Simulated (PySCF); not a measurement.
# C₅H₁₃N: NMR shifts, electronic excitations and K edges in gas and solvents, part 2 of 2

PySCF 2.14.0. Atoms count from 0. Earlier steps stand in the parts before.

## (7) Nuclear shieldings: wB97X-D/pcSseg-1 in chloroform

The job: settings as JSON, then the geometry in Å.

```
{"job": {"kind": "nmr", "xc": "wB97X-D", "basis": "pcSseg-1", "solvent": "chloroform", "pop": false}, "charge": 0, "multiplicity": 1}
C      1.996176    -0.597368    -0.042406
N      0.832451    -0.464936     0.798566
C     -0.397208     0.055953     0.199025
C     -0.228787     1.466952    -0.384762
C     -0.871540    -0.901934    -0.894592
C     -1.436455     0.092528     1.318295
H      2.337603     0.333314    -0.544009
H      2.836772    -0.969942     0.562325
H      1.822035    -1.346184    -0.830348
H      1.059576     0.096604     1.615840
H      0.505985     1.481369    -1.204144
H     -1.179735     1.848405    -0.787977
H      0.114127     2.170577     0.391249
H     -0.926586    -1.927595    -0.500272
H     -1.868412    -0.609469    -1.256535
H     -0.194498    -0.901869    -1.762161
H     -2.411150     0.442426     0.946906
H     -1.559529    -0.909725     1.754015
H     -1.120004     0.777259     2.122638
```

With the program's defaults for keys left out, this is: GIAO wB97X-D/pcSseg-1 NMR shielding, non-relativistic, IEF-PCM chloroform.

The program printed:

```text
coarse grid: 14552 points
cycle   1  E = -252.9271570084  dE =  5.609e-01  |g| = 3.389e-01  |ddm| = 3.486e+00
cycle   2  E = -252.9442921870  dE = -1.714e-02  |g| = 2.511e-01  |ddm| = 4.674e-01
cycle   3  E = -252.9574057967  dE = -1.311e-02  |g| = 3.823e-02  |ddm| = 1.881e-01
cycle   4  E = -252.9576723122  dE = -2.665e-04  |g| = 1.746e-02  |ddm| = 3.994e-02
cycle   5  E = -252.9577386762  dE = -6.636e-05  |g| = 2.814e-03  |ddm| = 1.547e-02
cycle   6  E = -252.9577409435  dE = -2.267e-06  |g| = 4.406e-04  |ddm| = 4.241e-03
final grid: 136872 points
cycle   7  E = -252.9976241762  dE = -2.341e-04  |g| = 4.760e-03  |ddm| = 4.656e-02
cycle   8  E = -252.9976281965  dE = -4.020e-06  |g| = 3.970e-03  |ddm| = 1.111e-02
cycle   9  E = -252.9976313898  dE = -3.193e-06  |g| = 5.933e-04  |ddm| = 2.974e-03
cycle  10  E = -252.9976314922  dE = -1.024e-07  |g| = 2.459e-04  |ddm| = 1.266e-03
cycle  11  E = -252.9976315074  dE = -1.522e-08  |g| = 5.008e-05  |ddm| = 2.633e-04
cycle  12  E = -252.9976315083  dE = -9.002e-10  |g| = 1.259e-05  |ddm| = 1.170e-04
converged SCF energy = -252.9976315083

GIAO shielding tensors (ppm)
atom      isotropic    diamagn.    paramagn.     s11        s22        s33       span
  0 C      154.554     244.267     -89.712    133.791    145.773    184.098     50.307
  1 N      205.114     322.139    -117.025    164.185    188.342    262.815     98.630
  2 C      135.878     240.807    -104.929    120.235    130.319    157.082     36.847
  3 C      158.567     249.083     -90.517    131.051    156.958    187.691     56.639
  4 C      156.560     248.382     -91.822    134.363    149.957    185.360     50.997
  5 C      149.943     247.344     -97.401    129.675    134.729    185.425     55.750
  6 H       28.951      30.199      -1.248     23.829     27.561     35.462     11.633
  7 H       28.936      28.318       0.617     24.228     26.509     36.070     11.842
  8 H       29.113      30.237      -1.124     24.424     27.802     35.112     10.687
  9 H       31.567      35.240      -3.673     22.517     31.892     40.293     17.777
 10 H       29.611      31.735      -2.124     25.469     28.654     34.710      9.241
 11 H       30.433      31.310      -0.878     26.752     28.238     36.308      9.555
 12 H       30.916      31.677      -0.761     27.544     28.010     37.194      9.650
 13 H       30.560      31.065      -0.505     27.294     27.558     36.829      9.535
 14 H       30.478      31.137      -0.659     26.912     28.272     36.249      9.337
 15 H       29.951      31.675      -1.724     26.038     28.708     35.106      9.068
 16 H       30.329      30.536      -0.206     26.719     27.828     36.441      9.722
 17 H       30.239      30.488      -0.248     26.900     27.875     35.943      9.042
 18 H       30.466      31.051      -0.585     27.105     28.162     36.130      9.024
```

It took 80 s on 1 thread, shared host.

This run: δ C2 49.4, C0 30.7, C3 30.3, N1 61.1, H6 2.36, H10 1.03 ppm (means over like atoms).

## (8) TDDFT and polarisability: CAM-B3LYP/def2-SVPD

Settings changed since step 7:

```diff
@@ -1,2 +1,2 @@
-{"job": {"kind": "nmr", "xc": "wB97X-D", "basis": "pcSseg-1", "solvent": "chloroform", "pop": false}, "charge": 0, "multiplicity": 1}
+{"job": {"kind": "uv", "xc": "CAM-B3LYP", "basis": "def2-SVPD", "dynamic": true, "nstates": 6, "ntriplets": 0}, "charge": 0, "multiplicity": 1}
 C      1.996176    -0.597368    -0.042406
```

Level: TDDFT CAM-B3LYP/def2-SVPD, vertical, gas phase, core orbitals frozen in the response.

The program printed:

```text
coarse grid: 14552 points
cycle   1  E = -252.7043631011  dE =  4.600e-01  |g| = 3.735e-01  |ddm| = 1.063e+01
cycle   2  E = -252.7168865290  dE = -1.252e-02  |g| = 3.295e-01  |ddm| = 2.618e+00
cycle   3  E = -252.7417421905  dE = -2.486e-02  |g| = 4.516e-02  |ddm| = 1.179e+00
cycle   4  E = -252.7420787358  dE = -3.365e-04  |g| = 2.423e-02  |ddm| = 2.103e-01
cycle   5  E = -252.7422075312  dE = -1.288e-04  |g| = 3.067e-03  |ddm| = 7.968e-02
cycle   6  E = -252.7422099336  dE = -2.402e-06  |g| = 6.100e-04  |ddm| = 3.049e-02
final grid: 136872 points
cycle   7  E = -252.7913089345  dE = -4.467e-05  |g| = 4.123e-03  |ddm| = 3.598e-01
cycle   8  E = -252.7913097167  dE = -7.822e-07  |g| = 3.857e-03  |ddm| = 5.283e-02
cycle   9  E = -252.7913135331  dE = -3.816e-06  |g| = 3.002e-04  |ddm| = 9.816e-03
cycle  10  E = -252.7913135473  dE = -1.426e-08  |g| = 1.982e-04  |ddm| = 2.192e-03
cycle  11  E = -252.7913135560  dE = -8.672e-09  |g| = 2.496e-05  |ddm| = 1.190e-03
cycle  12  E = -252.7913135561  dE = -1.337e-10  |g| = 1.045e-05  |ddm| = 1.198e-04
converged SCF energy = -252.7913135561

Static polarisability (au): isotropic 71.991, principal 69.518 69.623 76.833

Singlet excitations
state   eV       nm        f      main configurations
  1   5.9581    208.1   0.00426   H->L 0.79, H->L+2 0.10
  2   6.8758    180.3   0.01000   H->L+1 0.51, H->L+2 0.28, H->L+4 0.10
  3   7.1371    173.7   0.01087   H->L+1 0.42, H->L+2 0.29, H->L 0.14
  4   7.4396    166.7   0.02404   H->L+3 0.72, H->L+2 0.18
  5   7.9252    156.4   0.00348   H->L+4 0.69, H->L+2 0.09
  6   8.0834    153.4   0.00869   H->L+5 0.77
```

Wall time 2 min (1 thread, shared host).

Frontier orbitals and where they lie:

| orbital | eV | atoms |
| --- | --- | --- |
| HOMO−3 | -11.18 | N1 18 %, C0 15 %, C2 13 % |
| HOMO−2 | -10.77 | C2 20 %, C3 17 %, C4 14 % |
| HOMO−1 | -10.57 | C2 22 %, C5 19 %, C4 19 % |
| HOMO | -7.70 | N1 58 %, C0 11 %, C2 7 % |
| LUMO | 1.26 | C3 13 %, C0 12 %, C5 10 % |
| LUMO+1 | 2.01 | C0 21 %, C5 12 %, H7 11 % |
| LUMO+2 | 2.20 | C4 20 %, H9 14 %, H15 11 % |

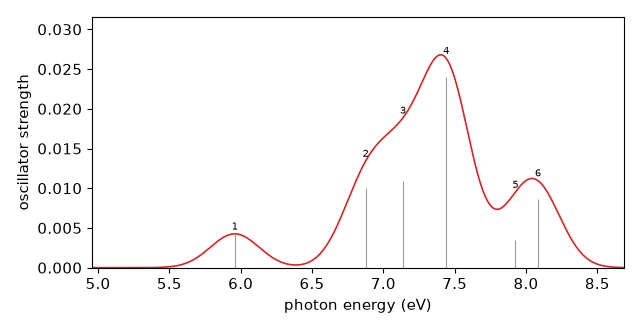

Absorption spectrum from the 6 singlet states computed; above the last one it falls off for lack of states. Lines are broadened to a width of 0.40 eV (Gaussian).

Ground-state properties from the same run:

| property | computed |
| --- | --- |
| dipole moment (D) | 0.89 |
| polarisability (Å³) | 10.67 |
| HOMO–LUMO gap (eV) | 8.96 |
| −ε(HOMO) (eV) | 7.70 |
| C6 with itself (au) | 2329 |

## (9) Ultraviolet spectrum: CAM-B3LYP/def2-SVPD in chloroform

Settings changed since step 8:

```diff
@@ -1,2 +1,2 @@
-{"job": {"kind": "uv", "xc": "CAM-B3LYP", "basis": "def2-SVPD", "dynamic": true, "nstates": 6, "ntriplets": 0}, "charge": 0, "multiplicity": 1}
+{"job": {"kind": "uv", "xc": "CAM-B3LYP", "basis": "def2-SVPD", "solvent": "chloroform", "nstates": 6, "ntriplets": 0}, "charge": 0, "multiplicity": 1}
 C      1.996176    -0.597368    -0.042406
```

With the program's defaults for keys left out, this is: TDDFT CAM-B3LYP/def2-SVPD, vertical, IEF-PCM chloroform (non-equilibrium linear response), core orbitals frozen in the response.

The program printed:

```text
coarse grid: 14552 points
cycle   1  E = -252.7096497529  dE =  4.552e-01  |g| = 3.638e-01  |ddm| = 1.064e+01
cycle   2  E = -252.7230105859  dE = -1.336e-02  |g| = 3.120e-01  |ddm| = 2.853e+00
cycle   3  E = -252.7451586009  dE = -2.215e-02  |g| = 4.195e-02  |ddm| = 1.191e+00
cycle   4  E = -252.7454541277  dE = -2.955e-04  |g| = 2.313e-02  |ddm| = 2.783e-01
cycle   5  E = -252.7455709034  dE = -1.168e-04  |g| = 2.934e-03  |ddm| = 7.084e-02
cycle   6  E = -252.7455733890  dE = -2.486e-06  |g| = 5.323e-04  |ddm| = 4.690e-02
final grid: 136872 points
cycle   7  E = -252.7946411800  dE = -4.490e-05  |g| = 4.029e-03  |ddm| = 3.695e-01
cycle   8  E = -252.7946421573  dE = -9.773e-07  |g| = 3.671e-03  |ddm| = 5.216e-02
cycle   9  E = -252.7946456156  dE = -3.458e-06  |g| = 2.694e-04  |ddm| = 1.021e-02
cycle  10  E = -252.7946456268  dE = -1.119e-08  |g| = 1.912e-04  |ddm| = 2.437e-03
cycle  11  E = -252.7946456349  dE = -8.063e-09  |g| = 2.242e-05  |ddm| = 1.282e-03
cycle  12  E = -252.7946456350  dE = -1.094e-10  |g| = 9.646e-06  |ddm| = 1.019e-04
converged SCF energy = -252.7946456350

Static polarisability (au): isotropic 89.170, principal 86.774 87.538 93.198

Singlet excitations
state   eV       nm        f      main configurations
  1   6.1160    202.7   0.00659   H->L 0.79
  2   7.0180    176.7   0.01769   H->L+1 0.55, H->L+2 0.21, H->L+4 0.13
  3   7.2612    170.7   0.01537   H->L+1 0.37, H->L+2 0.29, H->L 0.15
  4   7.5134    165.0   0.03223   H->L+3 0.63, H->L+2 0.25
  5   8.0225    154.5   0.00625   H->L+4 0.69, H->L+2 0.10, H->L+3 0.10
  6   8.2300    150.6   0.01548   H->L+5 0.76
```

Run time: 96 s. Hardware: 1 thread, shared host.

This run: HOMO -7.71 eV, LUMO 1.40 eV; lowest singlet 6.12 eV.

## (10) TDDFT and polarisability: CAM-B3LYP/def2-SVPD in dimethylsulfoxide

Settings changed since step 9:

```diff
@@ -1,2 +1,2 @@
-{"job": {"kind": "uv", "xc": "CAM-B3LYP", "basis": "def2-SVPD", "solvent": "chloroform", "nstates": 6, "ntriplets": 0}, "charge": 0, "multiplicity": 1}
+{"job": {"kind": "uv", "xc": "CAM-B3LYP", "basis": "def2-SVPD", "solvent": "dimethylsulfoxide", "nstates": 6, "ntriplets": 0}, "charge": 0, "multiplicity": 1}
 C      1.996176    -0.597368    -0.042406
```

With the program's defaults for keys left out, this is: TDDFT CAM-B3LYP/def2-SVPD, vertical, IEF-PCM dimethylsulfoxide (non-equilibrium linear response), core orbitals frozen in the response.

The program printed:

```text
coarse grid: 14552 points
cycle   1  E = -252.7118465736  dE =  4.531e-01  |g| = 3.605e-01  |ddm| = 1.065e+01
cycle   2  E = -252.7254666091  dE = -1.362e-02  |g| = 3.064e-01  |ddm| = 2.992e+00
cycle   3  E = -252.7467924776  dE = -2.133e-02  |g| = 4.096e-02  |ddm| = 1.190e+00
cycle   4  E = -252.7470796464  dE = -2.872e-04  |g| = 2.295e-02  |ddm| = 3.351e-01
cycle   5  E = -252.7471950056  dE = -1.154e-04  |g| = 2.846e-03  |ddm| = 6.867e-02
cycle   6  E = -252.7471976949  dE = -2.689e-06  |g| = 5.620e-04  |ddm| = 6.099e-02
final grid: 136872 points
cycle   7  E = -252.7962485809  dE = -4.500e-05  |g| = 4.000e-03  |ddm| = 3.761e-01
cycle   8  E = -252.7962496457  dE = -1.065e-06  |g| = 3.603e-03  |ddm| = 5.274e-02
cycle   9  E = -252.7962529789  dE = -3.333e-06  |g| = 2.570e-04  |ddm| = 1.064e-02
cycle  10  E = -252.7962529893  dE = -1.034e-08  |g| = 1.883e-04  |ddm| = 2.711e-03
cycle  11  E = -252.7962529971  dE = -7.858e-09  |g| = 2.198e-05  |ddm| = 1.396e-03
cycle  12  E = -252.7962529972  dE = -1.091e-10  |g| = 9.605e-06  |ddm| = 9.202e-05
converged SCF energy = -252.7962529972

Static polarisability (au): isotropic 98.066, principal 95.893 97.561 100.744

Singlet excitations
state   eV       nm        f      main configurations
  1   6.1965    200.1   0.00793   H->L 0.80
  2   7.0979    174.7   0.02038   H->L+1 0.58, H->L+2 0.18, H->L+4 0.13
  3   7.3248    169.3   0.01743   H->L+1 0.34, H->L+2 0.30, H->L 0.14
  4   7.5590    164.0   0.03232   H->L+3 0.59, H->L+2 0.28
  5   8.0731    153.6   0.00728   H->L+4 0.68, H->L+3 0.12, H->L+2 0.11
  6   8.3129    149.1   0.01967   H->L+5 0.68, H->L+6 0.12
```

It took 1.8 min on 1 thread, shared host.

This run: HOMO -7.74 eV, LUMO 1.43 eV; lowest singlet 6.20 eV.

## (11) K-edge absorption: BHandHLYP/aug-pcX-1+pcseg-1

Settings changed since step 10:

```diff
@@ -1,2 +1,2 @@
-{"job": {"kind": "uv", "xc": "CAM-B3LYP", "basis": "def2-SVPD", "solvent": "dimethylsulfoxide", "nstates": 6, "ntriplets": 0}, "charge": 0, "multiplicity": 1}
+{"job": {"kind": "xas", "xc": "BHandHLYP", "basis": {"default": "aug-pcX-1", "H": "pcseg-1"}}, "charge": 0, "multiplicity": 1}
 C      1.996176    -0.597368    -0.042406
```

Method: core-valence-separated TDA BHandHLYP/aug-pcX-1 H:pcseg-1, K edges, non-relativistic, gas phase.

The program printed:

```text
coarse grid: 14552 points
cycle   1  E = -252.8241606189  dE =  4.887e-01  |g| = 3.778e-01  |ddm| = 4.958e+00
cycle   2  E = -252.8458289582  dE = -2.167e-02  |g| = 2.706e-01  |ddm| = 8.416e-01
cycle   3  E = -252.8618574856  dE = -1.603e-02  |g| = 5.456e-02  |ddm| = 3.268e-01
cycle   4  E = -252.8623986199  dE = -5.411e-04  |g| = 2.388e-02  |ddm| = 7.803e-02
cycle   5  E = -252.8625163433  dE = -1.177e-04  |g| = 3.528e-03  |ddm| = 2.899e-02
cycle   6  E = -252.8625190878  dE = -2.744e-06  |g| = 5.999e-04  |ddm| = 5.791e-03
final grid: 136872 points
cycle   7  E = -252.9078283920  dE = -8.239e-05  |g| = 3.892e-03  |ddm| = 1.029e-01
cycle   8  E = -252.9078292491  dE = -8.571e-07  |g| = 3.221e-03  |ddm| = 1.061e-02
cycle   9  E = -252.9078318169  dE = -2.568e-06  |g| = 3.468e-04  |ddm| = 4.419e-03
cycle  10  E = -252.9078318389  dE = -2.203e-08  |g| = 1.853e-04  |ddm| = 7.646e-04
cycle  11  E = -252.9078318461  dE = -7.241e-09  |g| = 1.925e-05  |ddm| = 2.142e-04
cycle  12  E = -252.9078318462  dE = -8.049e-11  |g| = 9.898e-06  |ddm| = 5.247e-05
converged SCF energy = -252.9078318462

C K edge
   eV          f      from atoms
  285.186   0.01262   C5
  285.206   0.01055   C3
  285.292   0.01031   C4
  285.884   0.02643   C3
  285.895   0.02937   C5
  285.923   0.02651   C4
  285.957   0.02235   C0 C3
  285.958   0.01297   C3 C0
  286.091   0.02756   C4
  286.133   0.02799   C5
  286.526   0.02206   C0
  286.625   0.00180   C4
  286.627   0.00248   C5
  286.700   0.00145   C3
  286.735   0.02945   C0
  286.864   0.00394   C5
  286.938   0.00898   C4
  286.989   0.00549   C4
  286.999   0.00451   C3
  287.067   0.00445   C5
  287.079   0.00643   C3
  287.094   0.01192   C0
  287.121   0.00379   C4
  287.184   0.00869   C3

N K edge
   eV          f      from atoms
  399.442   0.02140   N1
  400.712   0.00548   N1
  401.050   0.00259   N1
  401.145   0.00384   N1
  401.514   0.00402   N1
  401.727   0.00708   N1
  401.834   0.00872   N1
  402.110   0.00117   N1
```

Run time: 87 s. Hardware: 1 thread, shared host.

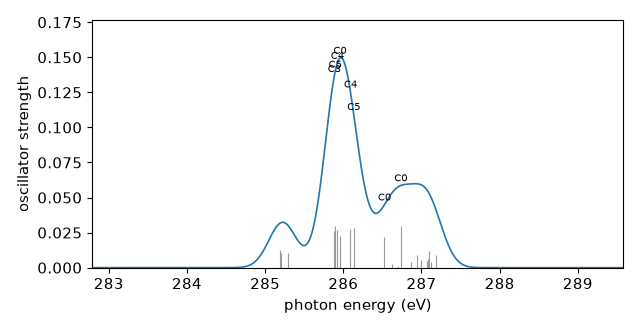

The C K edge. Lines are broadened to a width of 0.40 eV (Gaussian).

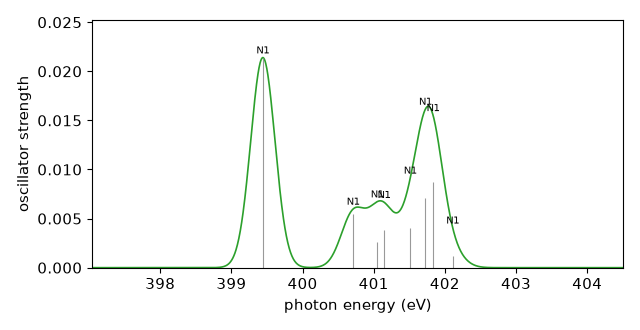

The N K edge. Lines are broadened to a width of 0.40 eV (Gaussian).

## (12) Run by run: NMR shifts

Shifts (ppm), means over like atoms, with basis size and wall time:

| run | C2 | C0 | C3 | H6 | H10 | H9 | N1 | functions | time |
| --- | --- | --- | --- | --- | --- | --- | --- | --- | --- |
| PBE0/pcSseg-1 in chloroform | 49.7 | 30.4 | 29.8 | 2.38 | 1.03 | -0.17 | 64.9 | 167 | 79 s |
| PBE0/pcSseg-1 in dimethylsulfoxide | 50.0 | 30.6 | 29.9 | 2.39 | 1.03 | -0.01 | 64.5 | 167 | 67 s |
| PBE0/pcSseg-1 in water | 50.0 | 30.6 | 29.9 | 2.39 | 1.03 | 0.00 | 64.4 | 167 | 62 s |
| WP04/pcSseg-1 in chloroform | 54.7 | 32.8 | 29.7 | 2.27 | 1.01 | 0.11 | 62.2 | 167 | 60 s |
| wB97X-D/pcSseg-1 in chloroform | 49.4 | 30.7 | 30.3 | 2.36 | 1.03 | -0.21 | 61.1 | 167 | 80 s |
| measured | 50.4 | – | 28.2 | – | – | – | – | – | – |

Measured: solution, not stated per compound (mostly CDCl3 or CCl4); Pretsch, Buehlmann, Badertscher, Structure Determination of Organic Compounds, 4th ed. (2009).

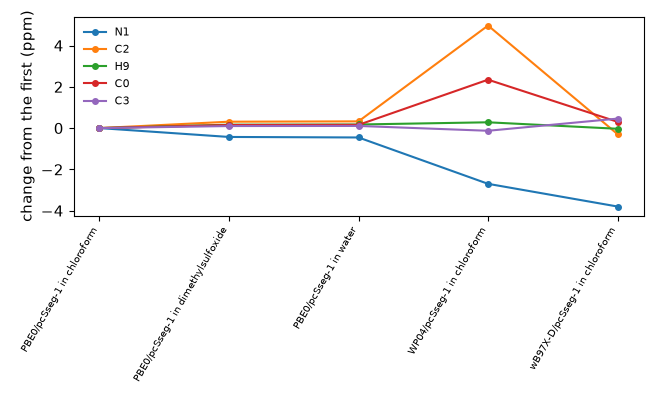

How five of the tabulated atoms move from run to run.

## (13) Run by run: electronic excitations

Excitations and ground-state properties, with basis size and wall time:

| run | lowest singlet (eV) | brightest (eV) | f | gap (eV) | α (Å³) | μ (D) | functions | time |
| --- | --- | --- | --- | --- | --- | --- | --- | --- |
| CAM-B3LYP/def2-SVPD | 5.96 | 7.44 | 0.024 | 8.96 | 10.67 | 0.89 | 224 | 2 min |
| CAM-B3LYP/def2-SVPD in chloroform | 6.12 | 7.51 | 0.032 | 9.10 | 13.21 | 1.21 | 224 | 96 s |
| CAM-B3LYP/def2-SVPD in dimethylsulfoxide | 6.20 | 7.56 | 0.032 | 9.18 | 14.53 | 1.42 | 224 | 1.8 min |

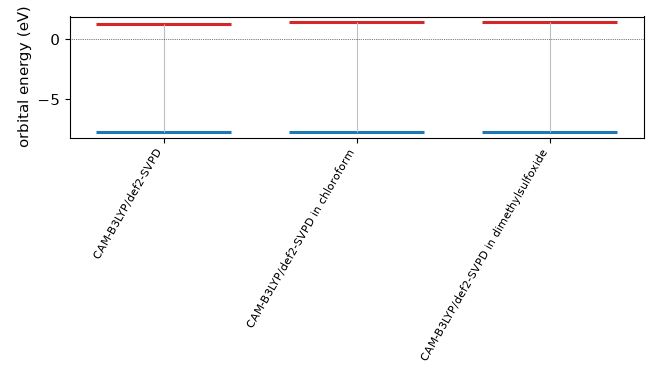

HOMO (blue) and LUMO (red) run by run.

The continuum's effect on the ground state:

| solvent | ε | polarisation energy (Eh) | μ (D) |
| --- | --- | --- | --- |
| chloroform | 4.71 | -0.0037 | 1.21 |
| dimethylsulfoxide | 46.83 | -0.0058 | 1.42 |

## (14) Outcome

This closing draws on all 2 parts.

| quantity | value |
| --- | --- |
| point group | C1 |
| rotational constants (main isotopes) | 4.37, 2.64, 2.63 GHz |
| 13C shifts against TMS (PBE0/pcSseg-1, chloroform, means over atoms taken as alike) | 49.7, 30.4, 29.8 ppm |
| 1H shifts against TMS (PBE0/pcSseg-1, chloroform, means over atoms taken as alike) | 2.38, 1.03, -0.17 ppm |
| 15N shifts against NH3 (PBE0/pcSseg-1, chloroform) | 64.9 ppm |
| measured, and computed on the same scale | C2 δ 50.4, 49.7; C3 δ 28.2, 29.8 ppm |
| lowest singlet (CAM-B3LYP/def2-SVPD) | 5.96 eV (208 nm), f = 0.004 |
| brightest single state of those computed | state 4, 7.44 eV, f = 0.024 |
| C K edge | first line 285.19 eV, strongest 286.74 eV (f = 0.029) |
| N K edge | first line 399.44 eV, strongest 399.44 eV (f = 0.021) |
| range of the shift of N1 (PBE0/pcSseg-1 runs) | 64.4 to 64.9 ppm |
| range of the lowest singlet | 5.96 to 6.20 eV |

What this shows: Relaxing lowered the energy by 0.049 eV in 3 steps; the close pair that moved most is C5–H18, from 1.088 to 1.103 Å. No frequency check was run at this level, so the end point may be a saddle. C2 (fully substituted sp3 carbon bonded to N) lies farthest downfield among carbon, at 49.7 ppm; pulled downfield by the heteroatom. The most deshielded hydrogen is H6, H7, H8 (mean) (hydrogen on a methyl carbon bonded to N), at 2.38 ppm: its carbon carries N, which withdraws density. At PBE0/pcSseg-1: Shielding is most anisotropic at N1 (span 98 ppm, paramagnetic term -118 ppm). Vibration and temperature are missing from the calculation, and it holds one conformer, so part of the miss against the measured shifts is not the functional's. The first singlet state (HOMO→LUMO 0.79, HOMO→LUMO+2 0.10) lies at 5.96 eV and is weak; of the 6 states computed, the strongest absorption comes from state 4 at 7.44 eV. At the C edge the strongest single line lifts a 1s electron of C0 into several orbitals, led by LUMO+2 (weight 0.20), 1.5 eV above the first line. At the N edge the strongest single line lifts a 1s electron of N1 into several orbitals, led by LUMO (weight 0.25), and it is the first line. Absolute edge energies from this method are off by several eV; spacings are better. At one level, PBE0/pcSseg-1: In ppm, N1 moves most: its shift spreads over 0.5 ppm, from 64.4 (PBE0/pcSseg-1 in water) to 64.9 (PBE0/pcSseg-1 in chloroform). The lowest singlet runs from 5.96 eV (CAM-B3LYP/def2-SVPD) to 6.20 eV (CAM-B3LYP/def2-SVPD in dimethylsulfoxide), while the orbital gap spans 8.96 to 9.18 eV. The lowest state need not be the same one in every run. The continuum holds electrostatics alone: no hydrogen bonds to the solvent, and the gas-phase geometry is kept.
